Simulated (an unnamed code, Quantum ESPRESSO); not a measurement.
# Quantum ESPRESSO and the unnamed code on the carriers of BeSe

Aim: do two plane-wave programs agree on the gap, masses and deformation potentials of BeSe?

Method: DFT LDA, scalar-relativistic, plane waves, GBRV ultrasoft pseudopotentials, in the first sound run; inputs show where later runs differ, in Quantum ESPRESSO 7.5 and the unnamed code.

The database entry behind the starting cell differs from later determinations by our own check (about 1.3 % short), so it need not match the best structure at ambient conditions.

## 1. The structure

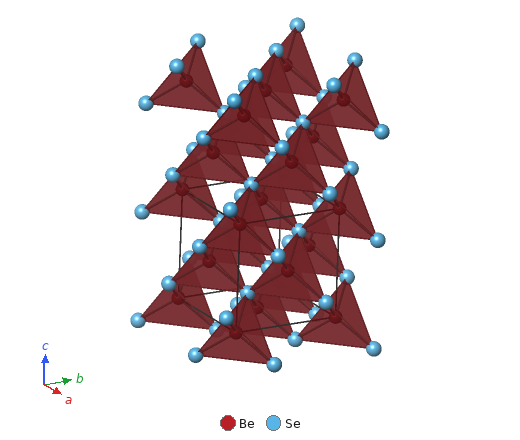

The cell as given, slightly off an axis (beryllium red, selenium blue). 1×1×2 cells are drawn. This picture shows the conventional cell, with its axes. Some periodic images of atoms are drawn too.

## 2. Ground state, Quantum ESPRESSO

The self-consistent density of the unstrained cell, on which its band runs build.

scf.in reads:

```
&control
   calculation = 'scf'
   prefix = 'x'
   outdir = './tmp'
   pseudo_dir = './pseudo'
   tprnfor = .true.
   tstress = .true.
/
&system
   ibrav = 0
   nat = 2
   ntyp = 2
   ecutwfc = 45.0
   ecutrho = 270.0
   occupations = 'fixed'
   nbnd = 7
/
&electrons
   conv_thr = 1.0d-12
   mixing_beta = 0.7
   electron_maxstep = 100
/
ATOMIC_SPECIES
 Be      9.0122  Be.upf
 Se     78.9710  Se.upf
CELL_PARAMETERS angstrom
     0.000000000    2.542290231    2.542290231
     2.542290231    0.000000000    2.542290231
     2.542290231    2.542290231    0.000000000
ATOMIC_POSITIONS crystal
 Be     0.000000000   0.000000000   0.000000000
 Se     0.250000000   0.250000000   0.250000000
K_POINTS automatic
 8 8 8 0 0 0
```

Launch:

```sh
$ OMP_NUM_THREADS=1 mpirun -n 4 pw.x -nk 4 -in scf.in > scf.out
```

The program printed:

```text
Program PWSCF v.7.5

     This program is part of the open-source Quantum ESPRESSO suite
     for quantum simulation of materials; please cite
         "P. Giannozzi et al., J. Phys.:Condens. Matter 21 395502 (2009);
         "P. Giannozzi et al., J. Phys.:Condens. Matter 29 465901 (2017);
         "P. Giannozzi et al., J. Chem. Phys. 152 154105 (2020);
     in publications or presentations arising from this work. More details at

     Message from routine setup:
     using ibrav=0 with symmetry is DISCOURAGED, use correct ibrav instead

     G-vector sticks info
     --------------------
     sticks:   dense  smooth     PW     G-vecs:    dense   smooth      PW
     Sum         847     583    187                16529     9185    1639

     Using Slab Decomposition

     bravais-lattice index     =            0
     lattice parameter (alat)  =       6.7942  a.u.
     unit-cell volume          =     221.7696 (a.u.)^3
     number of atoms/cell      =            2
     number of atomic types    =            2
     number of electrons       =        10.00
     number of Kohn-Sham states=            7
     kinetic-energy cutoff     =      45.0000  Ry
     charge density cutoff     =     270.0000  Ry
     scf convergence threshold =      1.0E-12
     mixing beta               =       0.7000
     number of iterations used =            8  plain     mixing
     Exchange-correlation= SLA  PZ   NOGX NOGC
                           (   1   1   0   0   0   0   0)

     celldm(1)=   6.794210  celldm(2)=   0.000000  celldm(3)=   0.000000
     celldm(4)=   0.000000  celldm(5)=   0.000000  celldm(6)=   0.000000

     crystal axes: (cart. coord. in units of alat)
               a(1) = (   0.000000   0.707107   0.707107 )
               a(2) = (   0.707107   0.000000   0.707107 )
               a(3) = (   0.707107   0.707107   0.000000 )

     reciprocal axes: (cart. coord. in units 2 pi/alat)
               b(1) = ( -0.707107  0.707107  0.707107 )
               b(2) = (  0.707107 -0.707107  0.707107 )
               b(3) = (  0.707107  0.707107 -0.707107 )

     PseudoPot. # 1 for Be read from file:
     ./pseudo/Be.upf
     Pseudo is Ultrasoft, Zval =  4.0
     Using radial grid of  769 points,  6 beta functions with:
                l(1) =   0
                l(2) =   0
                l(3) =   0
                l(4) =   1
                l(5) =   1
                l(6) =   2
     Q(r) pseudized with 10 coefficients,  rinner =    1.000   1.000   1.000
                                                       1.000   1.000

     PseudoPot. # 2 for Se read from file:
     ./pseudo/Se.upf
     Pseudo is Ultrasoft + core correction, Zval =  6.0
     Using radial grid of  877 points,  6 beta functions with:
                l(1) =   0
                l(2) =   0
                l(3) =   1
                l(4) =   1
                l(5) =   2
                l(6) =   2
     Q(r) pseudized with  8 coefficients,  rinner =    1.300   1.300   1.300
                                                       1.300   1.300

     atomic species   valence    mass     pseudopotential
     Be                4.00     9.01220     Be( 1.00)
     Se                6.00    78.97100     Se( 1.00)

     24 Sym. Ops. (no inversion) found

   Cartesian axes

     site n.     atom                  positions (alat units)
         1        Be     tau(   1) = (   0.0000000   0.0000000   0.0000000  )
         2        Se     tau(   2) = (   0.3535534   0.3535534   0.3535534  )

     number of k points=    29
                       cart. coord. in units 2pi/alat
        k(    1) = (   0.0000000   0.0000000   0.0000000), wk =   0.0039062
        k(    2) = (   0.0883883   0.0883883  -0.0883883), wk =   0.0312500
        k(    3) = (   0.1767767   0.1767767  -0.1767767), wk =   0.0312500
        k(    4) = (   0.2651650   0.2651650  -0.2651650), wk =   0.0312500
        k(    5) = (  -0.3535534  -0.3535534   0.3535534), wk =   0.0156250
        k(    6) = (   0.1767767   0.0000000   0.0000000), wk =   0.0234375
        k(    7) = (   0.2651650   0.0883883  -0.0883883), wk =   0.0937500
        k(    8) = (   0.3535534   0.1767767  -0.1767767), wk =   0.0937500
        k(    9) = (  -0.2651650  -0.4419417   0.4419417), wk =   0.0937500
        k(   10) = (  -0.1767767  -0.3535534   0.3535534), wk =   0.0937500
        k(   11) = (  -0.0883883  -0.2651650   0.2651650), wk =   0.0937500
        k(   12) = (   0.0000000  -0.1767767   0.1767767), wk =   0.0468750
        k(   13) = (   0.3535534   0.0000000   0.0000000), wk =   0.0234375
        k(   14) = (   0.4419417   0.0883883  -0.0883883), wk =   0.0937500
        k(   15) = (  -0.1767767  -0.5303301   0.5303301), wk =   0.0937500
        k(   16) = (  -0.0883883  -0.4419417   0.4419417), wk =   0.0937500
[...]
k(   22) = (   0.3535534   0.1767767   0.0000000), wk =   0.0937500
        k(   23) = (  -0.2651650  -0.4419417   0.6187184), wk =   0.1875000
        k(   24) = (  -0.1767767  -0.3535534   0.5303301), wk =   0.0937500
        k(   25) = (  -0.1767767  -0.5303301   0.7071068), wk =   0.0937500
        k(   26) = (  -0.0883883  -0.4419417   0.6187184), wk =   0.1875000
        k(   27) = (   0.0000000  -0.3535534   0.5303301), wk =   0.0937500
        k(   28) = (  -0.7071068   0.1767767  -0.0000000), wk =   0.0468750
        k(   29) = (  -0.7071068   0.3535534   0.0000000), wk =   0.0234375

     Dense  grid:    16529 G-vectors     FFT dimensions: (  36,  36,  36)

     Smooth grid:     9185 G-vectors     FFT dimensions: (  30,  30,  30)

     Initial potential from superposition of free atoms

     starting charge       9.9998, renormalised to      10.0000
     Starting wfcs are    9 randomized atomic wfcs

     per-process dynamical memory:    18.0 Mb

     Self-consistent Calculation

     iteration #  1     ecut=    45.00 Ry     beta= 0.70
     Davidson diagonalization with overlap
     ethr =  1.00E-02,  avg # of iterations =  2.9

     Threshold (ethr) on eigenvalues was too large:
     Diagonalizing with lowered threshold

     Davidson diagonalization with overlap
     ethr =  3.42E-04,  avg # of iterations =  1.8

     total energy              =     -71.30030113 Ry
     estimated scf accuracy    <       0.03599195 Ry

     iteration #  2     ecut=    45.00 Ry     beta= 0.70
     Davidson diagonalization with overlap
     ethr =  3.60E-04,  avg # of iterations =  1.2

     total energy              =     -71.30259325 Ry
     estimated scf accuracy    <       0.00093489 Ry

     iteration #  3     ecut=    45.00 Ry     beta= 0.70
     Davidson diagonalization with overlap
     ethr =  9.35E-06,  avg # of iterations =  5.3

     total energy              =     -71.30276612 Ry
     estimated scf accuracy    <       0.00004025 Ry

     iteration #  4     ecut=    45.00 Ry     beta= 0.70
     Davidson diagonalization with overlap
     ethr =  4.02E-07,  avg # of iterations =  4.7

     total energy              =     -71.30279127 Ry
     estimated scf accuracy    <       0.00000309 Ry

     iteration #  5     ecut=    45.00 Ry     beta= 0.70
     Davidson diagonalization with overlap
     ethr =  3.09E-08,  avg # of iterations =  5.1

     total energy              =     -71.30279505 Ry
     estimated scf accuracy    <       0.00000003 Ry

     iteration #  6     ecut=    45.00 Ry     beta= 0.70
     Davidson diagonalization with overlap
     ethr =  3.01E-10,  avg # of iterations =  8.9

     total energy              =     -71.30279523 Ry
     estimated scf accuracy    <          2.4E-09 Ry

     iteration #  7     ecut=    45.00 Ry     beta= 0.70
     Davidson diagonalization with overlap
     ethr =  2.37E-11,  avg # of iterations =  4.5

     total energy              =     -71.30279524 Ry
     estimated scf accuracy    <          1.7E-10 Ry

     iteration #  8     ecut=    45.00 Ry     beta= 0.70
     Davidson diagonalization with overlap
     ethr =  1.70E-12,  avg # of iterations =  4.8

     End of self-consistent calculation

          k = 0.0000 0.0000 0.0000 (  1139 PWs)   bands (ev):

   -92.2814  -8.4724   5.5964   5.5964   5.5964  10.0196  10.5383

          k = 0.0884 0.0884-0.0884 (  1137 PWs)   bands (ev):

   -92.2814  -8.3119   4.2238   5.3711   5.3711  10.1460  10.9045

          k = 0.1768 0.1768-0.1768 (  1131 PWs)   bands (ev):

   -92.2814  -7.8737   2.0501   4.9337   4.9337  10.0826  11.4659

          k = 0.2652 0.2652-0.2652 (  1143 PWs)   bands (ev):

   -92.2814  -7.3286   0.3287   4.5882   4.5882  10.0065  11.5650

          k =-0.3536-0.3536 0.3536 (  1158 PWs)   bands (ev):

   -92.2814  -7.0521  -0.3541   4.4631   4.4631   9.9751  11.5061

          k = 0.1768 0.0000 0.0000 (  1151 PWs)   bands (ev):

   -92.2814  -8.2584   4.4463   4.9417   4.9417   9.9698  11.4472

          k = 0.2652 0.0884-0.0884 (  1130 PWs)   bands (ev):

   -92.2814  -7.9115   2.7052   4.4366   4.6325  10.0631  11.5529

          k = 0.3536 0.1768-0.1768 (  1119 PWs)   bands (ev):

   -92.2813  -7.3903   0.9144   4.1340   4.1362  10.2594  11.7035

          k =-0.2652-0.4419 0.4419 (  1133 PWs)   bands (ev):

   -92.2813  -6.9941  -0.1047   3.6990   4.1340  10.3537  11.6267

          k =-0.1768-0.3536 0.3536 (  1131 PWs)   bands (ev):

   -92.2814  -7.0881   0.1186   3.5156   4.4199  10.5497  11.6990

          k =-0.0884-0.2652 0.2652 (  1124 PWs)   bands (ev):

   -92.2813  -7.5731   1.4466   3.6771   4.8985  10.7162  11.6525

          k = 0.0000-0.1768 0.1768 (  1151 PWs)   bands (ev):

   -92.2814  -8.0577   3.1609   4.3264   5.3386  10.5755  11.0618

          k = 0.3536 0.0000 0.0000 (  1118 PWs)   bands (ev):

   -92.2813  -7.6737   2.5730   3.8573   3.8573   9.2280  11.3647

          k = 0.4419 0.0884-0.0884 (  1128 PWs)   bands (ev):

   -92.2813  -7.2424   1.4099   3.2593   3.5069   9.2732  11.2361

          k =-0.1768-0.5303 0.5303 (  1128 PWs)   bands (ev):

   -92.2813  -6.8381   0.4941   2.4881   3.4942   9.5441  12.7060

          k =-0.0884-0.4419 0.4419 (  1135 PWs)   bands (ev):

   -92.2813  -6.7802   0.4011   2.0138   3.8183   9.9635  13.5835

          k = 0.0000-0.3536 0.3536 (  1125 PWs)   bands (ev):

[...]
k = 0.5303-0.0000 0.0000 (  1126 PWs)   bands (ev):

[...]
k =-0.0884-0.6187 0.6187 (  1131 PWs)   bands (ev):

[...]
k = 0.0000-0.5303 0.5303 (  1136 PWs)   bands (ev):

[...]
k =-0.7071 0.0000 0.0000 (  1138 PWs)   bands (ev):

[...]
k = 0.3536 0.1768 0.0000 (  1117 PWs)   bands (ev):

   -92.2813  -7.5177   1.7989   3.2891   4.3625  10.3029  12.0240

          k =-0.2652-0.4419 0.6187 (  1133 PWs)   bands (ev):

   -92.2813  -7.0419   0.6830   2.7226   3.8690  10.8021  11.6400

          k =-0.1768-0.3536 0.5303 (  1128 PWs)   bands (ev):

   -92.2813  -6.8086   0.1646   2.6149   3.6180  10.9697  11.3309

          k =-0.1768-0.5303 0.7071 (  1129 PWs)   bands (ev):

   -92.2813  -6.8670   0.9025   2.5382   3.0284   9.5856  11.1394

          k =-0.0884-0.4419 0.6187 (  1133 PWs)   bands (ev):

   -92.2813  -6.6219   0.7260   1.7634   2.8381  10.2415  12.5243

          k = 0.0000-0.3536 0.5303 (  1126 PWs)   bands (ev):

   -92.2813  -6.7055   0.7958   1.6071   3.2358  10.8504  12.3644

          k =-0.7071 0.1768-0.0000 (  1134 PWs)   bands (ev):

   -92.2813  -6.5487   0.5893   2.2926   2.4127   9.2428  10.7903

          k =-0.7071 0.3536 0.0000 (  1124 PWs)   bands (ev):

   -92.2813  -6.5283   1.0859   1.5652   2.0962  11.6571  12.7106

     highest occupied, lowest unoccupied level (ev):     5.5964    7.9881

!    total energy              =     -71.30279524 Ry
     estimated scf accuracy    <          7.2E-13 Ry

     The total energy is the sum of the following terms:
     one-electron contribution =     -15.95432048 Ry
     hartree contribution      =       7.66133800 Ry
     xc contribution           =     -34.19087363 Ry
     ewald contribution        =     -28.81893912 Ry

     convergence has been achieved in   8 iterations

     Forces acting on atoms (cartesian axes, Ry/au):

     atom    1 type  1   force =    -0.00000000    0.00000000    0.00000000
     atom    2 type  2   force =     0.00000000    0.00000000    0.00000000

     Total force =     0.000000     Total SCF correction =     0.000000

     Computing stress (Cartesian axis) and pressure

          total   stress  (Ry/bohr**3)                   (kbar)     P=        0.04
   0.00000025   0.00000000   0.00000000            0.04        0.00        0.00
   0.00000000   0.00000025   0.00000000            0.00        0.04        0.00
   0.00000000   0.00000000   0.00000025            0.00        0.00        0.04

     Writing all to output data dir ./tmp/x.save/ :
     XML data file, charge density, pseudopotentials, collected wavefunctions

   JOB DONE.
```

Run time: 2.5 s. Hardware: 4 MPI ranks of Arm Neoverse V2, shared host; peak memory 0.08 GiB; 9.6 s of CPU time.

This step gave:

- free energy: -970.1240 eV
- energy per atom: -485.0620 eV
- volume per atom: 16.43 Å³
- pressure: 0.004 GPa
- gap on the ground-state mesh: 2.392 eV

At this level the gap is 2.39 eV on the k-mesh of the self-consistent run, which can miss the band edges.

(Continued in part 2 of 4.)

[Launcher and loader lines and one remark on files are left out of these logs.]

[Logs are printed without paths, hosts, clocks, repeated set-up lines and the standing remarks that a program may print on its own settings, such as how far it seeks lower states.]

[Hosts, paths, dates, database ids (printed as entryN), source tags and the programs' standing remarks are cut or masked in the printed files.]
